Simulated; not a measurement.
# Structure of MgTl

MgTl (space group Pm3̄m, No. 221); a = 3.623 Å. This is the relaxed structure, by PBEsol.

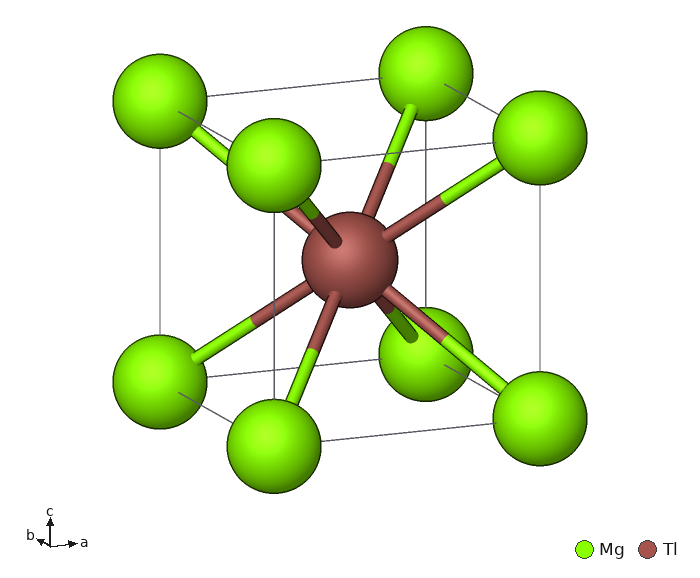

The frame is the conventional cell.

Around each Mg lie eight Tl, at the corners of a regular cube, 3.14 Å away. Around each Tl lie eight Mg, at the corners of a regular cube, 3.14 Å away.

With 1 formula unit in a cell of 47.6 Å³ the density is 7.98 g/cm³.

Run time: 3.4 s on 4 threads of Arm Neoverse V1, shared host (cell relaxation, PBEsol, MgTl, 2 atoms, k-mesh 12×12×12, cutoff 420 eV).
